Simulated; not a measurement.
# Gd₂Ti₂O₇: which moments are parallel?

Gd₂Ti₂O₇, cubic, space group Fd3̄m (No. 227). Collinear spins, PBEsol+U. Red arrows stand for moments up, blue ones for moments down; the arrows' direction in space is only a way to draw them. Other atoms are drawn small. Thin lines mark a cell that repeats in the calculation.

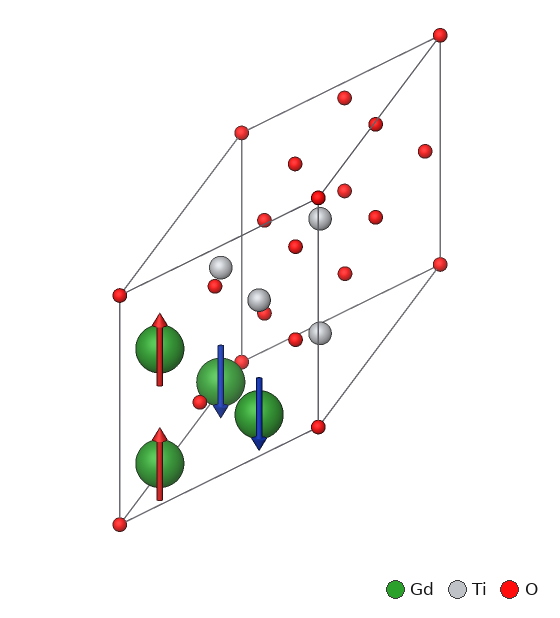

The Gd atoms carry 6.81 μB each, as the program attributes them to the atoms. Counted once each, as many moments point up as down, so the order is antiferromagnetic. Seen from any one Gd atom, of the 6 Gd at 3.60 Å, 2 are parallel and 4 antiparallel; of the 12 Gd at 6.24 Å, 4 are parallel and 8 antiparallel. Whether this order is the lowest in energy takes runs of other orders to tell.

Measured cost: 2.6 s on 1 × NVIDIA GB200 (shared by up to 2 runs) with 32 threads of Arm Neoverse V2, shared host (SCF, PBEsol+U, spin-polarised, Gd2Ti2O7, 22 atoms, k-mesh 4×4×4, cutoff 420 eV).
